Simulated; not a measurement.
System: SrTl3.

Space group Pm-3m. The cell comes from a database of computed structures, not from a measurement.

```
CELL_PARAMETERS angstrom
4.94419 0.00000 0.00000
0.00000 4.94419 0.00000
0.00000 0.00000 4.94419
ATOMIC_POSITIONS crystal
Sr 0.00000 0.00000 0.00000
Tl 0.00000 0.50000 0.50000
Tl 0.50000 0.00000 0.50000
Tl 0.50000 0.50000 0.00000
```

All numbers below come from an electronic-structure code, DFT PBEsol, scalar-relativistic, plane waves, PAW.

Q: How does the converged density differ from a superposition of free atoms?

A: Sr–Tl (3.50 Å): Δρ is about zero at the midpoint. Tl–Tl (3.50 Å): Δρ is +0.014 e/Å³ at the midpoint. Over the whole cell, outside the masked cores, the largest gain, 0.016 e/Å³, lies 1.8 Å from a thallium nucleus, and the largest loss lies at the edge of the masked core of Tl. In all about 0.13 e an atom is rearranged against the free atoms.

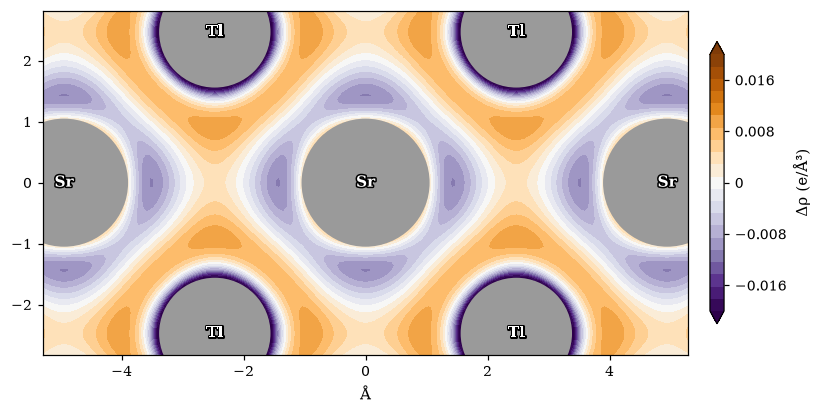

Computed deformation density: a map on the (001) plane of the conventional cell, with grey discs over the atomic cores.

Cores are masked to 1.0 Å (Sr) and 0.9 Å (Tl).

Core electrons are frozen (PAW), so the fields are smoothed inside the atomic spheres.

Run time: 18 s on 1 thread of Arm Neoverse V2, on a shared host, peak memory 0.4 GiB.
